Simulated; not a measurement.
# Lu2Cr2C3 (C2/m): the equilibrium volume, part 2 of 2

At what volume is Lu2Cr2C3 (C2/m) free of pressure?

DFT PBE, scalar-relativistic, plane waves, PAW.

## 3. Relaxing cell and atoms

Contents of input.yaml:

```yaml
crystal:
  lattice:
    - [5.21081558, -1.65541351, 0.0]
    - [5.21081558, 1.65541351, 0.0]
    - [-1.52081417, 0.0, 5.19177233]
  atoms:
    - { symbol: C, position: [0.28203655, 0.28203655, 0.23625342] }
    - { symbol: C, position: [0.71796345, 0.71796345, 0.76374658] }
    - { symbol: C, position: [0.0, 0.0, 0.0] }
    - { symbol: Cr, position: [0.84536559, 0.84536559, 0.11828732], spin: 0.19 }
    - { symbol: Cr, position: [0.15463441, 0.15463441, 0.88171268], spin: 0.19 }
    - { symbol: Lu, position: [0.608099, 0.608099, 0.31501836] }
    - { symbol: Lu, position: [0.391901, 0.391901, 0.68498164] }
basis:
  ecutwfc: 420
kpoints:
  mp_grid: { grid: [10, 10, 6] }
hamiltonian:
  xc: pbe
scf:
  occupations: { method: gaussian, width: 0.05 }
  lower_state_search: "off"
output:
  forces: true
  stress: true
  eigenvalues: true
  populations: true
  write_density: true
  write_potential: true
  elf: true
  volumetric_format: npy
magnetization:
  spin_polarized: true
relax:
  adjacent_minimum: "off"
  f_tol: 0.005
  max_steps: 80
  cell: { stress_tol: 0.05 }
```

Started as:

```
$ dft run input.yaml --threads 8 --pin off --max-ram 14336MiB --backend cpu --events-out ev --progress --plain --runs-dir out
```

The log of the run:

```text
Warning: RAYON_NUM_THREADS=8 ignored (pool sized by the plan → 8); use --threads N
Lu: projections on atomic orbitals take those of the free atom [Kr 4d10] 4f14 5s2 5p6 5d1 6s2, of charge +0.00 (hamiltonian.pseudopotentials.projection_atoms); the dataset's partial waves leave at most 5.1e-5 of an orbital's norm unspanned inside its sphere
Engine: dft, aarch64-unknown-linux-gnu
Pseudopotentials: kind: paw
Pseudopotential: C, paw, valence charge 4, recommended cutoff 420 eV (normal), C.paw
Pseudopotential: Cr, paw, valence charge 14, recommended cutoff 420 eV (normal), Cr.paw
Pseudopotential: Lu, paw, valence charge 25, recommended cutoff 420 eV (normal), Lu.paw
Functional definition: PBE
  parameter kappa = 0.804
  parameter beta = 0.06672455060314922
  exchange = pbe_x(kappa = kappa, mu = beta*pi^2/3)
  correlation = pbe_c(beta = beta)
Crystal: 7 atoms, lattice volume = 89.569 Å³
Basis set: ecut = 420 eV, 1759 PW (Γ), exchange–correlation on 80×80×80 points (8 copies of the dense FFT grid, shifted against one another)
Bands: 55, of which v1, the nominal top of the filled ones, is band 45 counted from 1 (44 counted from 0)
Symmetry: 4 space group operations
Space group: C2/m (ITA 12), of the structure as read, at distance tolerance 4.5e-5 Å
Magnetic group: BNS 12.58 (UNI 65), of the structure as read, at distance tolerance 4.5e-5 Å
k-points: 172 of 600
Non-local potential: C, projectors of the file, l = 0: 2, l = 1: 2, l = 2: 1
Non-local potential: Cr, projectors of the file, l = 0: 3, l = 1: 2, l = 2: 3, l = 3: 1
Non-local potential: Lu, projectors of the file, l = 0: 3, l = 1: 2, l = 2: 2, l = 3: 3
PAW form: soft (Blöchl's): semilocal exchange-correlation on the pseudo side does not see the compensation charge
PAW one-centre angular grid: C, 110 points (default); XC on 64 Gauss nodes
PAW one-centre angular grid: Cr, 590 points (default); XC on 64 Gauss nodes
PAW one-centre angular grid: Lu, 590 points (default); XC on 64 Gauss nodes
Initial density: superposition of atomic densities (chi_scale 0.1, normalization cell, long waves kept (reshape's long-wave potential 0.04 eV rms))
Starting moments: Σ|m| = 0.38 μB on 2 of 7 sites
Initial wavefunctions: pseudopotential atomic-orbital guess
Functional: x = pbe(κ = 0.804, μ = 0.2195149727645171), c = pbe(β = 0.06672455060314922)
SCF iter   1: F=—  HF=-36998.605012 eV  |F-HF|=—  |Δ(HF+E_count)|=         —  Δρ=1.86e-1 (↑1.86e-1 ↓1.70e-1)  dr2=1.67e2  dr2_m=6.02e-2  M=0.053 μB ∫|m|=0.081 μB  β_m=0.30  ethr=3.10e-3  ⟨swp⟩=6.6  Hψ=83081  notcnv=0  defer=24
preconditioner: auto → Kerker (q_TF=auto, 2.730 Å⁻¹)  [metal: Δε(μ)=0.005 eV  Ē_g=13.495 eV  σ=0.050 eV  W_gap=0.05  n_scr=36 (ndim 8)  ℏωp=32.8 eV  f_vac=0.000  D(μ)=2.85/eV (n_scr^D=18)]
spin=Collinear: Kerker preconditioning applied to the charge; magnetization (m = ρ↑ − ρ↓) channel mixes plain (no charge-response kernel on spin).
SCF iter   2: F=—  HF=-36976.603472 eV  |F-HF|=—  |Δ(HF+E_count)|=    2.20e1  Δρ=3.32e-2 (↑3.32e-2 ↓3.13e-2)  dr2=5.75e0  dr2_m=6.03e-3  M=0.171 μB ∫|m|=0.214 μB  β_m=0.30  ethr=3.10e-3  ⟨swp⟩=5.8  Hψ=59494  notcnv=0  defer=1177
SCF iter   3: F=—  HF=-36975.730621 eV  |F-HF|=—  |Δ(HF+E_count)|=   8.73e-1  Δρ=2.26e-2 (↑2.13e-2 ↓2.26e-2)  dr2=9.68e-1  dr2_m=1.19e-3  M=0.194 μB ∫|m|=0.245 μB  β_m=1.00  ethr=3.10e-3  ⟨swp⟩=3.7  Hψ=30909  notcnv=0  defer=1159
SCF iter   4: F=—  HF=-36975.972658 eV  |F-HF|=—  |Δ(HF+E_count)|=   2.42e-1  Δρ=2.92e-2 (↑2.92e-2 ↓2.68e-2)  dr2=3.42e0  dr2_m=1.39e-3  M=0.155 μB ∫|m|=0.204 μB  β_m=0.30  ethr=1.08e-3  ⟨swp⟩=5.3  Hψ=47162  notcnv=0  defer=1132
SCF iter   5: F=—  HF=-36975.552191 eV  |F-HF|=—  |Δ(HF+E_count)|=   4.20e-1  Δρ=9.60e-3 (↑9.60e-3 ↓8.97e-3)  dr2=3.69e-1  dr2_m=1.70e-4  M=0.201 μB ∫|m|=0.252 μB  β_m=1.00  ethr=1.08e-3  ⟨swp⟩=5.1  Hψ=41556  notcnv=0  defer=1123
SCF iter   6: F=—  HF=-36975.549381 eV  |F-HF|=—  |Δ(HF+E_count)|=   2.81e-3  Δρ=8.55e-3 (↑8.55e-3 ↓7.73e-3)  dr2=3.02e-1  dr2_m=1.73e-4  M=0.183 μB ∫|m|=0.235 μB  β_m=0.30  ethr=4.10e-4  ⟨swp⟩=4.2  Hψ=39526  notcnv=0  defer=1131
SCF iter   7: F=—  HF=-36975.518544 eV  |F-HF|=—  |Δ(HF+E_count)|=   3.08e-2  Δρ=1.88e-3 (↑1.88e-3 ↓1.87e-3)  dr2=1.18e-2  dr2_m=4.14e-6  M=0.197 μB ∫|m|=0.248 μB  β_m=1.00  ethr=3.35e-4  ⟨swp⟩=3.8  Hψ=30901  notcnv=0  defer=1131
SCF iter   8: F=—  HF=-36975.525597 eV  |F-HF|=—  |Δ(HF+E_count)|=   7.05e-3  Δρ=5.07e-3 (↑5.07e-3 ↓4.69e-3)  dr2=1.11e-1  dr2_m=3.41e-5  M=0.189 μB ∫|m|=0.240 μB  β_m=0.30  ethr=1.31e-5  ⟨swp⟩=3.6  Hψ=41917  notcnv=0  defer=1131
SCF iter   9: F=—  HF=-36975.516375 eV  |F-HF|=—  |Δ(HF+E_count)|=   9.22e-3  Δρ=1.37e-3 (↑1.37e-3 ↓1.36e-3)  dr2=8.29e-3  dr2_m=6.60e-7  M=0.195 μB ∫|m|=0.246 μB  β_m=0.30  ethr=1.31e-5  ⟨swp⟩=2.4  Hψ=31527  notcnv=0  defer=1131
SCF iter  10: F=—  HF=-36975.515973 eV  |F-HF|=—  |Δ(HF+E_count)|=   4.02e-4  Δρ=4.78e-4 (↑3.89e-4 ↓4.78e-4)  dr2=7.90e-4  dr2_m=3.24e-6  M=0.197 μB ∫|m|=0.248 μB  β_m=1.00  ethr=9.22e-6  ⟨swp⟩=1.7  Hψ=20719  notcnv=0  defer=1131
SCF iter  11: F=—  HF=-36975.516096 eV  |F-HF|=—  |Δ(HF+E_count)|=   1.23e-4  Δρ=4.22e-4 (↑4.22e-4 ↓3.01e-4)  dr2=5.09e-4  dr2_m=5.08e-6  M=0.201 μB ∫|m|=0.251 μB  β_m=1.00  ethr=8.78e-7  ⟨swp⟩=2.7  Hψ=36742  notcnv=0  defer=1131
SCF iter  12: F=—  HF=-36975.516089 eV  |F-HF|=—  |Δ(HF+E_count)|=   7.05e-6  Δρ=2.57e-4 (↑2.57e-4 ↓1.65e-4)  dr2=1.97e-4  dr2_m=2.66e-6  M=0.203 μB ∫|m|=0.254 μB  β_m=1.00  ethr=5.66e-7  ⟨swp⟩=1.3  Hψ=19181  notcnv=0  defer=1131
SCF iter  13: F=—  HF=-36975.516056 eV  |F-HF|=—  |Δ(HF+E_count)|=   3.31e-5  Δρ=9.96e-5 (↑4.14e-5 ↓9.96e-5)  dr2=1.41e-5  dr2_m=1.79e-6  M=0.205 μB ∫|m|=0.256 μB  β_m=1.00  ethr=2.18e-7  ⟨swp⟩=2.0  Hψ=32704  notcnv=0  defer=1131
SCF iter  14: F=—  HF=-36975.516066 eV  |F-HF|=—  |Δ(HF+E_count)|=   1.01e-5  Δρ=7.83e-5 (↑3.98e-5 ↓7.83e-5)  dr2=4.44e-6  dr2_m=2.07e-6  M=0.207 μB ∫|m|=0.258 μB  β_m=1.00  ethr=1.57e-8  ⟨swp⟩=2.2  Hψ=33662  notcnv=0  defer=1131
SCF iter  15: F=—  HF=-36975.516070 eV  |F-HF|=—  |Δ(HF+E_count)|=   3.88e-6  Δρ=5.67e-5 (↑5.67e-5 ↓4.50e-5)  dr2=6.96e-7  dr2_m=2.01e-6  M=0.209 μB ∫|m|=0.261 μB  β_m=0.30  ethr=4.94e-9  ⟨swp⟩=2.7  Hψ=34750  notcnv=0  defer=1131
Mixer restart at iter 15: flushing history
spin-set hold released at iteration 15 (site moments' squared step at or under half its running peak, from the soft ceiling on): the magnetisation degrees of freedom join the quasi-Newton model from the next iteration; the mixer history was flushed
SCF iter  16: F=—  HF=-36975.516075 eV  |F-HF|=—  |Δ(HF+E_count)|=   4.97e-6  Δρ=8.38e-5 (↑8.38e-5 ↓5.46e-5)  dr2=1.31e-6  dr2_m=3.87e-6  M=0.210 μB ∫|m|=0.262 μB  β_m=0.65  ethr=7.73e-10  ⟨swp⟩=2.8  Hψ=38378  notcnv=0  defer=1131
SCF iter  17: F=—  HF=-36975.516082 eV  |F-HF|=—  |Δ(HF+E_count)|=   6.74e-6  Δρ=9.71e-5 (↑9.71e-5 ↓9.36e-5)  dr2=2.03e-7  dr2_m=7.42e-6  M=0.213 μB ∫|m|=0.265 μB  β_m=0.82  ethr=7.73e-10  ⟨swp⟩=2.2  Hψ=34119  notcnv=0  defer=1131
SCF iter  18: F=—  HF=-36975.516088 eV  |F-HF|=—  |Δ(HF+E_count)|=   6.17e-6  Δρ=1.33e-4 (↑1.33e-4 ↓8.30e-5)  dr2=3.34e-6  dr2_m=9.52e-6  M=0.216 μB ∫|m|=0.270 μB  β_m=0.09  ethr=1.11e-10  ⟨swp⟩=22.6  Hψ=232731  notcnv=0
SCF iter  19: F=—  HF=-36975.516090 eV  |F-HF|=—  |Δ(HF+E_count)|=   1.98e-6  Δρ=8.05e-5 (↑7.98e-5 ↓8.05e-5)  dr2=1.13e-7  dr2_m=5.24e-6  M=0.218 μB ∫|m|=0.273 μB  β_m=0.09  ethr=2.26e-10  ⟨swp⟩=2.5  Hψ=35498  notcnv=0
SCF iter  20: F=—  HF=-36975.516097 eV  |F-HF|=—  |Δ(HF+E_count)|=   6.84e-6  Δρ=7.72e-5 (↑7.33e-5 ↓7.72e-5)  dr2=3.55e-7  dr2_m=4.55e-6  M=0.223 μB ∫|m|=0.279 μB  β_m=0.62  ethr=1.11e-10  ⟨swp⟩=14.5  Hψ=206818  notcnv=0
SCF iter  21: F=—  HF=-36975.516116 eV  |F-HF|=—  |Δ(HF+E_count)|=   1.95e-5  Δρ=8.32e-5 (↑8.32e-5 ↓6.88e-5)  dr2=2.81e-7  dr2_m=4.69e-6  M=0.238 μB ∫|m|=0.298 μB  β_m=0.30  ethr=1.26e-10  ⟨swp⟩=4.3  Hψ=54239  notcnv=0
SCF iter  22: F=—  HF=-36975.516128 eV  |F-HF|=—  |Δ(HF+E_count)|=   1.15e-5  Δρ=6.56e-5 (↑6.56e-5 ↓4.89e-5)  dr2=6.88e-7  dr2_m=2.49e-6  M=0.250 μB ∫|m|=0.314 μB  β_m=0.28  ethr=1.26e-10  ⟨swp⟩=3.9  Hψ=52877  notcnv=0
SCF iter  23: F=—  HF=-36975.516138 eV  |F-HF|=—  |Δ(HF+E_count)|=   1.03e-5  Δρ=3.47e-5 (↑3.47e-5 ↓2.94e-5)  dr2=4.66e-7  dr2_m=6.75e-7  M=0.266 μB ∫|m|=0.335 μB  β_m=0.84  ethr=1.26e-10  ⟨swp⟩=4.0  Hψ=52387  notcnv=0
SCF iter  24: F=—  HF=-36975.516142 eV  |F-HF|=—  |Δ(HF+E_count)|=   4.09e-6  Δρ=8.37e-6 (↑7.63e-6 ↓8.37e-6)  dr2=9.71e-8  dr2_m=4.34e-8  M=0.280 μB ∫|m|=0.354 μB  β_m=0.91  ethr=1.11e-10  ⟨swp⟩=13.4  Hψ=212630  notcnv=0
SCF iter  25: F=—  HF=-36975.516142 eV  |F-HF|=—  |Δ(HF+E_count)|=   4.24e-8  Δρ=5.38e-6 (↑4.99e-6 ↓5.38e-6)  dr2=6.06e-8  dr2_m=1.01e-8  M=0.283 μB ∫|m|=0.358 μB  β_m=0.80  ethr=1.08e-10  ⟨swp⟩=13.9  Hψ=207360  notcnv=0
iter 26 did not close the SCF: its close was put off for a magnetic moment that had not settled (scf_convergence_deferred on its scf_iter line)
SCF iter  26: F=-36975.516142 eV  HF=-36975.516142 eV  |F-HF|=1.58e-8  |Δ(HF+E_count)|=   1.89e-8  Δρ=2.72e-6 (↑2.72e-6 ↓1.68e-6)  dr2=1.42e-8  dr2_m=1.82e-9  M=0.282 μB ∫|m|=0.356 μB  β_m=0.87  ethr=6.73e-11  ⟨swp⟩=10.9  Hψ=163655  notcnv=0
iter 27 did not close the SCF: its close was put off for a magnetic moment that had not settled (scf_convergence_deferred on its scf_iter line)
SCF iter  27: F=-36975.516142 eV  HF=-36975.516142 eV  |F-HF|=2.11e-8  |Δ(HF+E_count)|=   2.11e-9  Δρ=2.81e-6 (↑1.20e-6 ↓2.81e-6)  dr2=2.03e-8  dr2_m=6.46e-10  M=0.282 μB ∫|m|=0.356 μB  β_m=0.66  ethr=1.58e-11  ⟨swp⟩=8.0  Hψ=154342  notcnv=0
SCF iter  28: F=-36975.516142 eV  HF=-36975.516142 eV  |F-HF|=1.01e-9  |Δ(HF+E_count)|=  3.06e-10  Δρ=3.48e-7 (↑3.47e-7 ↓3.48e-7)  dr2=8.99e-10  dr2_m=2.79e-11  M=0.282 μB ∫|m|=0.356 μB  ethr=1.58e-11  ⟨swp⟩=8.0  Hψ=150165  notcnv=0
SCF 1 converged in 28 iterations: F = -36975.516142 eV  dr2 = 8.99e-10
relax step   1: F+E_penalty+E_count = -36975.51614198 eV  Δ(F+E_penalty+E_count) = +0.000e0 eV  max|allowed force component| = 2.213e-1 eV/Å  Δτ_max = 0.0000 Å  P = -0.416 GPa  Ω = 89.569 Å³  (28 SCF iters, dr2 threshold 1.00e-7 eV, accepted)
[... from here on, the SCF cycles and remarks between the steps are left out ...]
relax step   2: F+E_penalty+E_count = -36975.52281848 eV  Δ(F+E_penalty+E_count) = -6.676e-3 eV  max|allowed force component| = 2.229e-1 eV/Å  Δτ_max = 0.0180 Å  P = -0.192 GPa  Ω = 89.448 Å³  energy of the carried Pulay correction = +1.772e-4 eV  (19 SCF iters, dr2 threshold 7.00e-7 eV, accepted)
relax step   3: F+E_penalty+E_count = -36975.52925094 eV  Δ(F+E_penalty+E_count) = -6.432e-3 eV  max|allowed force component| = 1.506e-1 eV/Å  Δτ_max = 0.0125 Å  P = +0.135 GPa  Ω = 89.240 Å³  energy of the carried Pulay correction = +4.826e-4 eV  (16 SCF iters, dr2 threshold 7.00e-7 eV, accepted)
relax step   4: F+E_penalty+E_count = -36975.53326694 eV  Δ(F+E_penalty+E_count) = -4.016e-3 eV  max|allowed force component| = 4.909e-2 eV/Å  Δτ_max = 0.0206 Å  P = +0.117 GPa  Ω = 89.178 Å³  energy of the carried Pulay correction = +5.727e-4 eV  (8 SCF iters, dr2 threshold 7.00e-7 eV, accepted)
relax step   5: F+E_penalty+E_count = -36975.53382606 eV  Δ(F+E_penalty+E_count) = -5.591e-4 eV  max|allowed force component| = 3.116e-2 eV/Å  Δτ_max = 0.0090 Å  P = +0.196 GPa  Ω = 89.075 Å³  energy of the carried Pulay correction = +7.237e-4 eV  (10 SCF iters, dr2 threshold 1.51e-7 eV, accepted)
relax step   6: F+E_penalty+E_count = -36975.53242086 eV  Δ(F+E_penalty+E_count) = +1.405e-3 eV  max|allowed force component| = 6.234e-2 eV/Å  Δτ_max = 0.0082 Å  P = -0.363 GPa  Ω = 89.462 Å³  energy of the carried Pulay correction = +1.566e-4 eV  (9 SCF iters, dr2 threshold 2.68e-7 eV, rejected (line search))
relax step   7: F+E_penalty+E_count = -36975.53387965 eV  Δ(F+E_penalty+E_count) = -5.360e-5 eV  max|allowed force component| = 2.665e-3 eV/Å  Δτ_max = 0.0029 Å  P = -0.002 GPa  Ω = 89.204 Å³  energy of the carried Pulay correction = +5.346e-4 eV  (12 SCF iters, accepted)
relax step   8: F+E_penalty+E_count = -36975.53349376 eV  Δ(F+E_penalty+E_count) = +3.859e-4 eV  max|allowed force component| = 2.573e-3 eV/Å  Δτ_max = 0.0000 Å  P = -0.008 GPa  Ω = 89.204 Å³  stress off target by 2.99e-2 GPa  SCF on the basis re-selected at this cell (its energy is not comparable with the rows above)  (7 SCF iters)
basis re-selected at this cell: Δ(F+E_penalty+E_count) = +3.859e-4 eV, ΔP = -0.006 GPa vs the last step (what re-selecting the basis moved, of the pressure what is left beyond the Pulay correction that the steps carried, after the strain that the cell walked since its last selection, with what the two solves' SCF thresholds leave and, on support functions, any second-order correction that the steps lacked; it is no measure of the basis error at this ecutwfc). This SCF's stress stands 2.99e-2 GPa from its target on what of the cell is left free (relax.cell.stress_tol is 5.00e-2 GPa) and its largest allowed force component is 2.57e-3 eV/Å (relax.f_tol is 5.00e-3 eV/Å): within both
SCF converged after 7 iterations
Magnetization: 0.0003 μB (45.0001 up, 44.9999 down)
Absolute magnetization: 0.0003 μB (∫|ρ↑−ρ↓|, with the PAW one-centre terms)
Spin contamination: 0.0000 ħ² per cell (⟨S²⟩ above its minimum at these occupations)
Per-site moments (μB) at R_I (Å): [(-4.237377914414722e-6, 0.81262088646153), (-4.237377914412257e-6, 0.8126208864615297), (-8.556332515782076e-6, 0.7803436953081473), (0.00010852318754361165, 0.7803436953081473), (0.00010852318754359652, 0.7803436953081481), (1.4092027384201406e-6, 0.9779242276180871), (1.409202738298959e-6, 0.9779242276180876)]
Free energy (F): -36975.533494 eV
Harris-Foulkes:  -36975.533494 eV  (|F-HF|=1.46e-11)
Internal energy: -36975.527621 eV  (E = F + TS)
E sigma→0 (E₀):  -36975.530557 eV
Entropy (-TS):   -0.005873 eV (-0.839 meV/atom)
Fermi energy:    16.292525 eV
--- Per-component energies (eV) ---
  E_band       = -125.027968
  E_kinetic    = 1796.928079
  E_local      = -15664.945383  (includes V_loc(G=0)·N_el)
  E_nonlocal   = 1383.900630
  E_hartree    = 6603.708976
  E_xc         = -865.765250
  E_vxc        = -1059.566150  (∫ρ·V_xc dr)
  E_paw        = -17431.927445  (= ΣΔE_a)
  E_vpaw       = 211.236291  (= ΣTr[D̂ρ^β])
  E_aug_tail   = 0.000781  (compensation charges beyond the density's cutoff)
  E_ewald      = -12797.428007
  E_smearing   = -0.005873  (= −TS)
  E_closure    = -0.000000  (closes the sum)
  Σ components = -36975.533494   (vs F -36975.533494, Δ=0.00e0)
--- Forces (eV/Å), atoms counted from 1 ---
  atom   1  C     -0.00056783     0.00000000    -0.00057869
  atom   2  C      0.00056783     0.00000000     0.00057869
  atom   3  C      0.00000000     0.00000000     0.00000000
  atom   4  Cr    -0.00257332     0.00000000     0.00052603
  atom   5  Cr     0.00257332     0.00000000    -0.00052603
  atom   6  Lu     0.00156318     0.00000000    -0.00056007
  atom   7  Lu    -0.00156318     0.00000000     0.00056007
  max |Σ_I F_I| component: 2.17e-19 eV/Å
--- Stress (GPa, compression-positive) ---
       -0.008696       0.000000      -0.008717
        0.000000      -0.029932       0.000000
       -0.008717       0.000000       0.014308
  P = ⅓ Tr σ = -0.0081 GPa (-0.081 kbar)
--- Band table (eV; the first three rows and the last of 344) ---
  k-point 0 ↑: bands = ["-55.5349", "-55.4858", "-39.1010", "-39.0810", "-27.0871", "-27.0022", "-26.9836", "-26.8548", "-26.7531", "-26.6571", "-10.0325", "-9.9608", "-9.8701", "-9.6748", "-9.6707", "-9.6562", "3.9218", "5.9793", "6.6050", "10.6256", "11.5167", "11.8728", "11.9803", "11.9804", "12.0120", "12.0311", "12.0428", "12.0472", "12.0814", "12.0969", "12.1034", "12.1215", "12.1253", "12.1309", "12.1392", "12.5299", "12.5971", "12.9515", "13.1963", "13.2048", "13.4325", "14.9120", "15.1557", "15.4503", "16.3314", "16.9722", "17.2574", "17.7560", "17.9429", "17.9488", "18.4397", "19.4505", "20.2478", "20.6801", "21.0662"]
[... 3 lines left out ...]
--- Relaxed structure (7 steps of the walk, 6 accepted, 1 SCFs on fresh bases) ---
  F+E_penalty+E_count = -36975.53349376 eV   max|allowed force component| = 2.573e-3 eV/Å   (the final SCF, on the basis selected at the relaxed cell)
  cell:  # Å, volume = 89.2042 Å³
    - [5.230428560391494, -1.6351385667843175, -0.0156966283915461]
    - [5.230428560391494, 1.6351385667843175, -0.0156966283915461]
    - [-1.5421776240973024, 6.2093911113645325e-18, 5.21973694149534]
  atoms:
    - { symbol: C, position: [0.2781403697419063, 0.2781403697419063, 0.23722432716558592] }
    - { symbol: C, position: [0.7218596302580936, 0.7218596302580936, 0.7627756728344138] }
    - { symbol: C, position: [4.9599892437182815e-20, 4.959989243718285e-20, 9.546552648053347e-20] }
    - { symbol: Cr, position: [0.8458296044226925, 0.8458296044226925, 0.11567931359952469] }
    - { symbol: Cr, position: [0.15417039557730747, 0.15417039557730747, 0.8843206864004751] }
    - { symbol: Lu, position: [0.609512119672955, 0.609512119672955, 0.317674953404874] }
    - { symbol: Lu, position: [0.3904878803270451, 0.3904878803270451, 0.6823250465951258] }
--- Löwdin populations: 7 sites ---
  site symbol       q [e]    m [muB]
     0      C      4.6206    -0.0000
     1      C      4.6206    -0.0000
     2      C      4.5887    -0.0000
     3     Cr     13.4251     0.0001
     4     Cr     13.4251     0.0001
     5     Lu     24.5530     0.0000
     6     Lu     24.5530     0.0000
  spilling = 0.002377 (of n_electrons = 90.000000)
```

Run time: 4 min. Hardware: 8 threads of Arm Neoverse V2, shared host; peak memory 1.5 GiB.

Step by step:

```csv
step,energy from step 1 (meV/atom),largest force component (eV/Å),pressure (GPa),volume (Å³/atom)
1,0.0,0.221,-0.42,12.796
2,-1.0,0.223,-0.19,12.778
3,-1.9,0.151,0.13,12.749
4,-2.4,0.049,0.12,12.740
5,-2.5,0.031,0.20,12.725
6,-2.3,0.062,-0.36,12.780
7,-2.5,0.003,0.00,12.743
8,-2.5,0.003,-0.01,12.743
```

Step 1 is the start. Step 6 was tried and not accepted. Step 8 repeats the geometry before it on a plane-wave basis chosen anew for the final cell, which shifts the energy by +0.1 meV/atom.

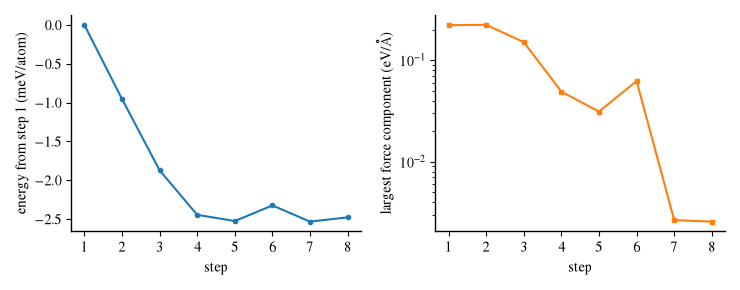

Energy and largest force along the relaxation.

Read off: volume 12.743 Å³/atom, pressure -0.01 GPa, no gap, no moment left.

## 4. The cell, before and after

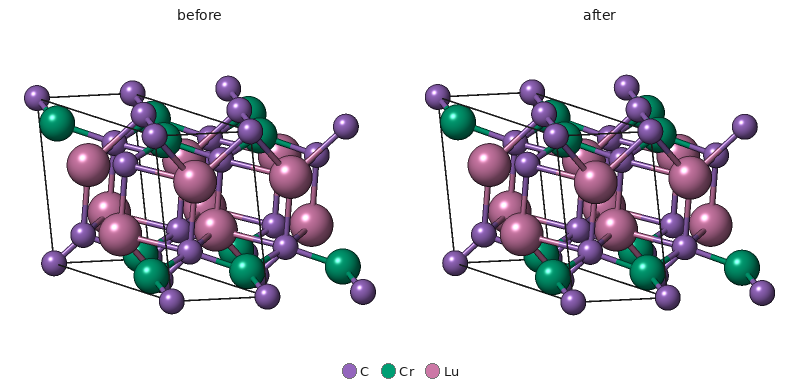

Before and after, drawn at the same scale. Drawn in the start's conventional cell.

The cell before and after:

| cell as typed | before | after | change |
| --- | --- | --- | --- |
| a (Å) | 5.467 | 5.480 | +0.2 % |
| b (Å) | 5.467 | 5.480 | +0.2 % |
| c (Å) | 5.410 | 5.443 | +0.6 % |
| α (°) | 105.54 | 105.85 | +0.31° |
| β (°) | 105.54 | 105.85 | +0.31° |
| γ (°) | 35.25 | 34.72 | -0.53° |
| volume (Å³/atom) | 12.796 | 12.743 | -0.4 % |
| shortest distance (Å) | 1.894 | 1.892 | -0.1 % |
| space group | C2/m | C2/m | same |

## 5. Outcome

The summary covers parts 1 to 2. Changes of volume or cell count from the first structure of part 1.

| quantity | value |
| --- | --- |
| volume | 12.743 Å³/atom |
| pressure | -0.01 GPa |
| conventional cell | a = 10.461 Å, b = 3.270 Å, c = 5.443 Å, α = 90.00°, β = 106.63°, γ = 90.00° |
| gap on the mesh | none (metal) |

**Reading.** From the first run shown, the volume went from 12.80 to 12.74 Å³/atom (-0.4 %) in 2 runs, where the pressure is zero within 0.01 GPa. A run loses the moments it was seeded with; other starts can end magnetic. Spin–orbit coupling is left out, though the cell holds Lu; it splits the 4f levels.
